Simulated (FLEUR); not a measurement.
# Collinear magnetic orders of EuZn2As2 with FLEUR, part 2 of 3

Aim: find out whether EuZn2As2 carries moments, and which collinear order costs least.

FLEUR MaX-R8.1; PBE with U = 6 eV on Eu f; all-electron FLAPW, Dirac cores, scalar-relativistic bands.

So far, largest spin moment in the muffin-tin sphere (μB): step 2 (run 1 (ferro +)) 6.96.

## 3. Order 2, typed as antiferro q=(0,1/2,0) +-

An opposed order shows whether neighbours prefer unlike signs.

The cell is doubled to 10 atoms to hold this order. The mesh is halved along the doubled vector, so that both cells sample the same points. The k list default-1 (kpts.xml, not shown) is a Γ-centred 10×5×6 mesh.

Input file inp.xml:

```
<?xml version="1.0" encoding="UTF-8" standalone="no"?>
<fleurInput fleurInputVersion="0.39">
   <comment>
      EuZn2As2
   </comment>
   <calculationSetup>
      <cutoffs Kmax="3.6" Gmax="10.8" GmaxXC="10.8" numbands="0"/>
      <scfLoop itmax="120" minDistance="0.0001" maxIterBroyd="15" imix="Anderson" alpha="0.05" precondParam="0.0" spinf="2.0" sdNocoIR="T"/>
      <coreElectrons ctail="T" frcor="F" kcrel="0" coretail_lmax="0"/>
      <xcFunctional name="pbe" relativisticCorrections="F"/>
      <magnetism jspins="2"/>
      <soc l_soc="F" theta="0.0" phi="0.0" spav="F"/>
      <expertModes spex="0" secvar="F"/>
      <geometryOptimization l_f="F" forcealpha="1.0" forcemix="BFGS" epsdisp="0.00001" epsforce="0.00001"/>
      <ldaU l_linMix="F" mixParam="0.05" spinf="1.0"/>
   </calculationSetup>
   <cell>
      <bzIntegration valenceElectrons="142.0" mode="hist" fermiSmearingEnergy="0.0055124">
         <kPointListSelection listName="default-1"/>
         <xi:include xmlns:xi="http://www.w3.org/2001/XInclude" href="kpts.xml"> </xi:include>
      </bzIntegration>
      <xi:include xmlns:xi="http://www.w3.org/2001/XInclude" href="sym.xml"> </xi:include>
      <bulkLattice scale="1.0">
         <bravaisMatrix>
            <row-1>    7.9500911686345983    -0.0000000000566918     0.0000000000000000</row-1>
            <row-2>   -7.9500911685212152    13.7699618286591647     0.0000000000000000</row-2>
            <row-3>    0.0000000000000000     0.0000000000000000    13.3936180668266296</row-3>
         </bravaisMatrix>
      </bulkLattice>
   </cell>
   <atomSpecies>
      <species name="Europium (7.001" element="Eu" atomicNumber="63">
         <mtSphere radius="2.8" gridPoints="925" logIncrement="0.014"/>
         <atomicCutoffs lmax="10" lnonsphr="8"/>
         <electronConfig flipSpins="F">
            <coreConfig>(1s1/2) (2s1/2) (2p1/2) (2p3/2) (3s1/2) (3p1/2) (3p3/2) (4s1/2) (3d3/2) (3d5/2) (4p1/2) (4p3/2) (4d3/2) (4d5/2)</coreConfig>
            <valenceConfig>(5s1/2) (5p1/2) (5p3/2) (6s1/2) (4f5/2) (4f7/2)</valenceConfig>
            <stateOccupation state="(4f5/2)" spinUp="3.0" spinDown="0.0"/>
            <stateOccupation state="(4f7/2)" spinUp="4.0" spinDown="0.0"/>
         </electronConfig>
         <energyParameters s="6" p="6" d="5" f="4"/>
         <ldaU l="3" U="6.0" J="0.0" l_amf="F"/>
         <lo type="SCLO" l="0" n="5" eDeriv="0"/>
         <lo type="SCLO" l="1" n="5" eDeriv="0"/>
      </species>
      <species name="Europium (-7.001" element="Eu" atomicNumber="63">
         <mtSphere radius="2.8" gridPoints="925" logIncrement="0.014"/>
         <atomicCutoffs lmax="10" lnonsphr="8"/>
         <electronConfig flipSpins="F">
            <coreConfig>(1s1/2) (2s1/2) (2p1/2) (2p3/2) (3s1/2) (3p1/2) (3p3/2) (4s1/2) (3d3/2) (3d5/2) (4p1/2) (4p3/2) (4d3/2) (4d5/2)</coreConfig>
            <valenceConfig>(5s1/2) (5p1/2) (5p3/2) (6s1/2) (4f5/2) (4f7/2)</valenceConfig>
            <stateOccupation state="(4f5/2)" spinUp="0.0" spinDown="3.0"/>
            <stateOccupation state="(4f7/2)" spinUp="0.0" spinDown="4.0"/>
         </electronConfig>
         <energyParameters s="6" p="6" d="5" f="4"/>
         <ldaU l="3" U="6.0" J="0.0" l_amf="F"/>
         <lo type="SCLO" l="0" n="5" eDeriv="0"/>
         <lo type="SCLO" l="1" n="5" eDeriv="0"/>
      </species>
      <species name="Zinc (Zn)" element="Zn" atomicNumber="30">
         <mtSphere radius="2.33" gridPoints="771" logIncrement="0.016"/>
         <atomicCutoffs lmax="8" lnonsphr="6"/>
         <electronConfig flipSpins="F">
            <coreConfig>(1s1/2) (2s1/2) (2p1/2) (2p3/2) (3s1/2) (3p1/2) (3p3/2)</coreConfig>
            <valenceConfig>(4s1/2) (3d3/2) (3d5/2)</valenceConfig>
         </electronConfig>
         <energyParameters s="4" p="4" d="3" f="4"/>
      </species>
      <species name="Arsenic (As)" element="As" atomicNumber="33">
         <mtSphere radius="2.33" gridPoints="771" logIncrement="0.016"/>
         <atomicCutoffs lmax="8" lnonsphr="6"/>
         <electronConfig flipSpins="F">
            <coreConfig>(1s1/2) (2s1/2) (2p1/2) (2p3/2) (3s1/2) (3p1/2) (3p3/2)</coreConfig>
            <valenceConfig>(4s1/2) (3d3/2) (3d5/2) (4p1/2) (4p3/2)</valenceConfig>
            <stateOccupation state="(4p1/2)" spinUp="0.500000" spinDown="0.500000"/>
            <stateOccupation state="(4p3/2)" spinUp="1.000000" spinDown="1.000000"/>
         </electronConfig>
         <energyParameters s="4" p="4" d="3" f="4"/>
      </species>
   </atomSpecies>
   <atomGroups>
      <atomGroup species="Europium (7.001">
         <relPos label="                   1">.0000000000 .0000000000 .0000000000</relPos>
         <force calculate="T" relaxXYZ="TTT"/>
      </atomGroup>
      <atomGroup species="Europium (-7.001">
         <relPos label="                   2">.0000000000 1.000/2.000 .0000000000</relPos>
         <force calculate="T" relaxXYZ="TTT"/>
      </atomGroup>
      <atomGroup species="Zinc (Zn)">
         <relPos label="                   3">-1.000/3.000 1.000/6.000 .3675067300</relPos>
         <relPos label="                   6">1.000/3.000 -1.000/6.000 -.3675067300</relPos>
         <force calculate="T" relaxXYZ="TTT"/>
      </atomGroup>
      <atomGroup species="Zinc (Zn)">
         <relPos label="                   4">-1.000/3.000 -1.000/3.000 .3675067300</relPos>
         <relPos label="                   5">1.000/3.000 1.000/3.000 -.3675067300</relPos>
         <force calculate="T" relaxXYZ="TTT"/>
      </atomGroup>
      <atomGroup species="Arsenic (As)">
         <relPos label="                   7">-1.000/3.000 1.000/6.000 -.2669468700</relPos>
         <relPos label="                  10">1.000/3.000 -1.000/6.000 .2669468700</relPos>
         <force calculate="T" relaxXYZ="TTT"/>
      </atomGroup>
      <atomGroup species="Arsenic (As)">
         <relPos label="                   8">-1.000/3.000 -1.000/3.000 -.2669468700</relPos>
         <relPos label="                   9">1.000/3.000 1.000/3.000 .2669468700</relPos>
         <force calculate="T" relaxXYZ="TTT"/>
      </atomGroup>
   </atomGroups>
   <output dos="F" band="F" slice="F">
      <bandDOS minEnergy="-.5*Htr" maxEnergy="0.5*Htr" sigma="0.015" storeEVData="T"/>
      <plotting iplot="0" polar="F">
         <plot TwoD="T" vec1="  1.0  0.0  0.0" vec2="  0.0  1.0  0.0" vec3="  0.0  0.0  1.0" zero="  0.0  0.0  0.0" file="plot"/>
      </plotting>
      <moessbauerParams electricFieldGradient="F" isomerShift="F" coreHyperfine="F" valenceHyperfine="F"/>
   </output>
</fleurInput>
```

Input file crystal.txt:

```
EuZn2As2
&input film=F cartesian=F /
4.20700707110  -0.00000000003  0.00000000000
-4.20700707104  7.28674999483  0.00000000000
0.00000000000  0.00000000000  7.08759745260
1.8897261246
1.0 1.0 1.0

10
63 0.00000000000  0.00000000000  0.00000000000 : 7.001
63 0.00000000000  0.50000000000  0.00000000000 : -7.001
30 0.66666666500  0.16666666500  0.36750673000
30 0.66666666500  0.66666666500  0.36750673000
30 0.33333333500  0.33333333500  0.63249327000
30 0.33333333500  0.83333333500  0.63249327000
33 0.66666666500  0.16666666500  0.73305313000
33 0.66666666500  0.66666666500  0.73305313000
33 0.33333333500  0.33333333500  0.26694687000
33 0.33333333500  0.83333333500  0.26694687000

&kpt div1=10 div2=5 div3=6 gamma=T /
```

Launch:

```sh
$ OMP_NUM_THREADS=1 inpgen -f crystal.txt > inpgen.log  # inp.xml is then edited as shown
$ OMP_NUM_THREADS=1 mpirun -n 4 fleur_MPI > fleur.log
```

Output:

```text
[banner, memory and clock lines left out]
Welcome to FLEUR        (www.flapw.de)
      MaX-Release 8.1          (www.max-centre.eu)

 ========== k-point set info ==========
 Selected k-point list: default-1
 k-point list type: mesh
 10 x 5 x 6
 Number of k points: 152

 ------------Calculation Setup---------------------------
 Number of PE/node        :            4
 Number of OMP-threads    :            1
 k-points in parallel     :            4
 pe's per k-point         :            1
 No of k-point loops      :           38
 Eigenvalue solver        :       lapack
 Number of basis functions:         1232
 Approximate size of matrices (H+S) per k-point:         0.023 GB
 Iteration:     1   Distance:       7.50035260 me/bohr^3
 Iteration:     2   Distance:       6.39036768 me/bohr^3
 Iteration:     3   Distance:       3.81756261 me/bohr^3
 Iteration:     4   Distance:       2.06422680 me/bohr^3
 Iteration:     5   Distance:       1.31836139 me/bohr^3
 Iteration:     6   Distance:       0.74381101 me/bohr^3
 Iteration:     7   Distance:       0.40130201 me/bohr^3
 Iteration:     8   Distance:       0.21061042 me/bohr^3
 Iteration:     9   Distance:       0.06850136 me/bohr^3
 Iteration:    10   Distance:       0.05731839 me/bohr^3
 Iteration:    11   Distance:       0.01023571 me/bohr^3
 Iteration:    12   Distance:       0.00568783 me/bohr^3
 Iteration:    13   Distance:       0.00311473 me/bohr^3
 Iteration:    14   Distance:       0.00127314 me/bohr^3
 Iteration:    15   Distance:       0.00115302 me/bohr^3
 Iteration:    16   Distance:       0.00092586 me/bohr^3
 Iteration:    17   Distance:       0.00037628 me/bohr^3
 Iteration:    18   Distance:       0.00014558 me/bohr^3
 Iteration:    19   Distance:       0.00008188 me/bohr^3

 ********************************************************************
 Run finished successfully
 Stop message:
   all done
 ********************************************************************

--- out.xml (last complete iteration) ---
<iteration numberForCurrentRun="   19" overallNumber="   19">
         [... left out ...]
         <bandgap value="0.4176889165" units="eV"/>
         <sumValenceSingleParticleEnergies value="-46.7355504051" units="Htr"/>
         <FermiEnergy value="0.2640960985" units="Htr"/>
         <valenceDensity>
            <mtCharges spin="1">
               <mtCharge atomType="1" total="11.0828772" s="1.0457224" p="2.9345742" d="0.2125453" f="6.8878259"/>
               <mtCharge atomType="2" total="4.1250664" s="1.0358297" p="2.9038027" d="0.1653196" f="0.0179273"/>
               <mtCharge atomType="3" total="5.3935508" s="0.2751628" p="0.2248622" d="4.8863713" f="0.0058298"/>
               <mtCharge atomType="4" total="5.3907662" s="0.2746986" p="0.2223105" d="4.8865933" f="0.0058376"/>
               <mtCharge atomType="5" total="6.7014843" s="0.6834579" p="1.0144401" d="4.9986946" f="0.0036939"/>
               <mtCharge atomType="6" total="6.7062810" s="0.6846252" p="1.0184826" d="4.9984177" f="0.0035863"/>
            </mtCharges>
            <mtCharges spin="2">
               <mtCharge atomType="1" total="4.1250664" s="1.0358297" p="2.9038027" d="0.1653196" f="0.0179273"/>
               <mtCharge atomType="2" total="11.0828772" s="1.0457224" p="2.9345742" d="0.2125453" f="6.8878259"/>
               <mtCharge atomType="3" total="5.3907662" s="0.2746986" p="0.2223105" d="4.8865933" f="0.0058376"/>
               <mtCharge atomType="4" total="5.3935508" s="0.2751628" p="0.2248622" d="4.8863713" f="0.0058298"/>
               <mtCharge atomType="5" total="6.7062810" s="0.6846252" p="1.0184826" d="4.9984177" f="0.0035863"/>
               <mtCharge atomType="6" total="6.7014843" s="0.6834579" p="1.0144401" d="4.9986946" f="0.0036939"/>
            </mtCharges>
            <spinDependentCharge spin="1" total="71.0000000" interstitial="7.4078917" mtSpheres="63.5921083"/>
            <spinDependentCharge spin="2" total="71.0000000" interstitial="7.4078917" mtSpheres="63.5921083"/>
            <totalCharge value="142.0000000001"/>
         </valenceDensity>
         [... left out ...]
         <magneticMomentsInMTSpheres units="muBohr">
            <globalMagMoment atomType="1" vec="0.00000   0.00000   6.95781"/>
            <localMagMoment atomType="1" vec="0.00000   0.00000   6.95781"/>
            <globalMagMoment atomType="2" vec="0.00000   0.00000  -6.95781"/>
            <localMagMoment atomType="2" vec="0.00000   0.00000  -6.95781"/>
            <globalMagMoment atomType="3" vec="0.00000   0.00000   0.00278"/>
            <localMagMoment atomType="3" vec="0.00000   0.00000   0.00278"/>
            <globalMagMoment atomType="4" vec="0.00000   0.00000  -0.00278"/>
            <localMagMoment atomType="4" vec="0.00000   0.00000  -0.00278"/>
            <globalMagMoment atomType="5" vec="0.00000   0.00000  -0.00480"/>
            <localMagMoment atomType="5" vec="0.00000   0.00000  -0.00480"/>
            <globalMagMoment atomType="6" vec="0.00000   0.00000   0.00480"/>
            <localMagMoment atomType="6" vec="0.00000   0.00000   0.00480"/>
         </magneticMomentsInMTSpheres>
         [... left out ...]
         <totalEnergy value="   -37934.0302164447" units="Htr">
            <sumOfEigenvalues value="   -22674.4448081195">
               <coreElectrons value="-22627.7092577144"/>
               <valenceElectrons value="-46.7355504051"/>
            </sumOfEigenvalues>
            <densityCoulombPotentialIntegral value="-61394.7809847319"/>
            <densityEffectivePotentialIntegral value="-62841.3499608917"/>
            <chargeDenXCDenIntegral value="-1109.8476924059"/>
            <FockExchangeEnergyValence value="0.0000000000"/>
            <FockExchangeEnergyCore value="0.0000000000"/>
         [... left out ...]
            <dftUCorrection value="-1.4944176125"/>
            <tkbTimesEntropy value="0.0006770291"/>
            <freeEnergy value="-37934.0308934738"/>
            <extrapolationTo0K value="-37934.0305549593"/>
         </totalEnergy>
         <ldaUDensityMatrix>
            <densityMatrixFor spin="1" atomType="1" uIndex="1" l="3" U="6.00000000" J="0.00000000">
               (+0.98335,+0.00000) (+0.00000,+0.00014) (+0.00007,+0.00000) (+0.00000,+0.00073) (-0.00010,+0.00000) (+0.00000,-0.00003) (-0.00118,+0.00000)
               (+0.00000,-0.00014) (+0.98499,+0.00000) (+0.00000,+0.00017) (+0.00003,+0.00000) (+0.00000,-0.00129) (+0.00006,+0.00000) (+0.00000,+0.00003)
               (+0.00007,+0.00000) (+0.00000,-0.00017) (+0.98308,+0.00000) (+0.00000,+0.00001) (+0.00018,+0.00000) (+0.00000,+0.00129) (-0.00010,+0.00000)
               (+0.00000,-0.00073) (+0.00003,+0.00000) (+0.00000,-0.00001) (+0.98498,+0.00000) (+0.00000,-0.00001) (+0.00003,+0.00000) (+0.00000,-0.00073)
               (-0.00010,+0.00000) (+0.00000,+0.00129) (+0.00018,+0.00000) (+0.00000,+0.00001) (+0.98308,+0.00000) (+0.00000,-0.00017) (+0.00007,+0.00000)
               (+0.00000,+0.00003) (+0.00006,+0.00000) (+0.00000,-0.00129) (+0.00003,+0.00000) (+0.00000,+0.00017) (+0.98499,+0.00000) (+0.00000,-0.00014)
               (-0.00118,+0.00000) (+0.00000,-0.00003) (-0.00010,+0.00000) (+0.00000,+0.00073) (+0.00007,+0.00000) (+0.00000,+0.00014) (+0.98335,+0.00000)
            </densityMatrixFor>
            <densityMatrixFor spin="1" atomType="2" uIndex="2" l="3" U="6.00000000" J="0.00000000">
               (+0.00169,+0.00000) (+0.00000,-0.00001) (+0.00001,+0.00000) (+0.00000,+0.00122) (-0.00001,+0.00000) (+0.00000,-0.00001) (+0.00046,+0.00000)
               (+0.00000,+0.00001) (+0.00423,+0.00000) (+0.00000,-0.00002) (-0.00001,+0.00000) (+0.00000,+0.00083) (+0.00000,+0.00000) (+0.00000,+0.00001)
               (+0.00001,+0.00000) (+0.00000,+0.00002) (+0.00209,+0.00000) (+0.00000,-0.00001) (+0.00001,+0.00000) (+0.00000,-0.00083) (-0.00001,+0.00000)
               (+0.00000,-0.00122) (-0.00001,+0.00000) (+0.00000,+0.00001) (+0.00190,+0.00000) (+0.00000,+0.00001) (-0.00001,+0.00000) (+0.00000,-0.00122)
               (-0.00001,+0.00000) (+0.00000,-0.00083) (+0.00001,+0.00000) (+0.00000,-0.00001) (+0.00209,+0.00000) (+0.00000,+0.00002) (+0.00001,+0.00000)
               (+0.00000,+0.00001) (+0.00000,+0.00000) (+0.00000,+0.00083) (-0.00001,+0.00000) (+0.00000,-0.00002) (+0.00423,+0.00000) (+0.00000,+0.00001)
               (+0.00046,+0.00000) (+0.00000,-0.00001) (-0.00001,+0.00000) (+0.00000,+0.00122) (+0.00001,+0.00000) (+0.00000,-0.00001) (+0.00169,+0.00000)
            </densityMatrixFor>
            <densityMatrixFor spin="2" atomType="1" uIndex="1" l="3" U="6.00000000" J="0.00000000">
               (+0.00169,+0.00000) (+0.00000,-0.00001) (+0.00001,+0.00000) (+0.00000,+0.00122) (-0.00001,+0.00000) (+0.00000,-0.00001) (+0.00046,+0.00000)
               (+0.00000,+0.00001) (+0.00423,+0.00000) (+0.00000,-0.00002) (-0.00001,+0.00000) (+0.00000,+0.00083) (+0.00000,+0.00000) (+0.00000,+0.00001)
               (+0.00001,+0.00000) (+0.00000,+0.00002) (+0.00209,+0.00000) (+0.00000,-0.00001) (+0.00001,+0.00000) (+0.00000,-0.00083) (-0.00001,+0.00000)
               (+0.00000,-0.00122) (-0.00001,+0.00000) (+0.00000,+0.00001) (+0.00190,+0.00000) (+0.00000,+0.00001) (-0.00001,+0.00000) (+0.00000,-0.00122)
               (-0.00001,+0.00000) (+0.00000,-0.00083) (+0.00001,+0.00000) (+0.00000,-0.00001) (+0.00209,+0.00000) (+0.00000,+0.00002) (+0.00001,+0.00000)
               (+0.00000,+0.00001) (+0.00000,+0.00000) (+0.00000,+0.00083) (-0.00001,+0.00000) (+0.00000,-0.00002) (+0.00423,+0.00000) (+0.00000,+0.00001)
               (+0.00046,+0.00000) (+0.00000,-0.00001) (-0.00001,+0.00000) (+0.00000,+0.00122) (+0.00001,+0.00000) (+0.00000,-0.00001) (+0.00169,+0.00000)
            </densityMatrixFor>
            <densityMatrixFor spin="2" atomType="2" uIndex="2" l="3" U="6.00000000" J="0.00000000">
               (+0.98335,+0.00000) (+0.00000,+0.00014) (+0.00007,+0.00000) (+0.00000,+0.00073) (-0.00010,+0.00000) (+0.00000,-0.00003) (-0.00118,+0.00000)
               (+0.00000,-0.00014) (+0.98499,+0.00000) (+0.00000,+0.00017) (+0.00003,+0.00000) (+0.00000,-0.00129) (+0.00006,+0.00000) (+0.00000,+0.00003)
               (+0.00007,+0.00000) (+0.00000,-0.00017) (+0.98308,+0.00000) (+0.00000,+0.00001) (+0.00018,+0.00000) (+0.00000,+0.00129) (-0.00010,+0.00000)
[... rest left out ...]
```

Wall time 29 min (4 MPI ranks of Arm Neoverse V1, shared host); peak memory 1.4 GiB.

Spin moment in the muffin-tin sphere by atom:

| atom | spin moment in the muffin-tin sphere (μB) |
| --- | --- |
| Eu1 | 6.96 |
| Eu2 | -6.96 |
| Zn3 | 0.00 |
| Zn4 | 0.00 |
| Zn5 | 0.00 |
| Zn6 | 0.00 |
| As7 | 0.00 |
| As8 | 0.00 |
| As9 | 0.00 |
| As10 | 0.00 |

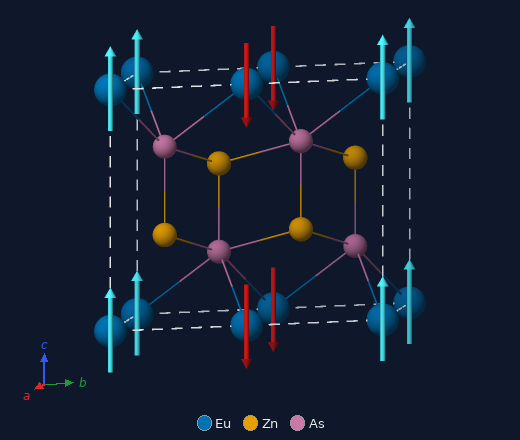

Spin moment in the muffin-tin sphere as arrows, the longest 6.96 μB. Up and down stand for the sign. Arrows give size and sign along the axis of quantisation, drawn up and down the page. The two directions have two colours. Bonds to atoms that aren't drawn are left out. Some periodic images of atoms are drawn too.

This step gave:

```yaml
free_energy: -1032237.5665 eV
program_s_band_gap_on_this_mesh_in_a_metal_only_a_level_spacing: 0.4177 eV
magnetization: 0 μB
final_state: antiferromagnetic
```

It lies 2.06 meV a seeded atom over the first start, and its largest moment is 6.96 μB against 6.96 μB.

## 4. Ranking

Free energies are divided by the number of seeded atoms, so that cells of unlike size compare. Wavevectors q in the names are fractions of the primitive cell's reciprocal vectors.

Orders:

| start | final state | typed order kept | energy over the lowest (meV a seeded atom) | largest sphere moment (μB) | net moment (μB a primitive cell) | mesh matched | CPU time (s) |
| --- | --- | --- | --- | --- | --- | --- | --- |
| ferro + | ferromagnetic | yes | 0 | 6.956 | 6.998 | yes | 499.9 |
| antiferro q=(0,1/2,0) +- | antiferromagnetic | yes | 2.063 | 6.958 | 0 | yes | 6845 |

(Continued in part 3 of 3.)

[Logs and program files are shortened in this print: banners, set-up blocks, solver, clock and traceback lines can be left out without a mark of their own.]

[Logs are printed without paths, hosts, clocks, repeated set-up lines and the standing remarks that a program may print on its own settings, such as how far it seeks lower states.]

[Hosts, paths, dates, database ids (printed as entryN), source tags and the programs' standing remarks are cut or masked in the printed files.]

[Where a cell is said to come from a database of computed structures, the database is the Materials Project.]
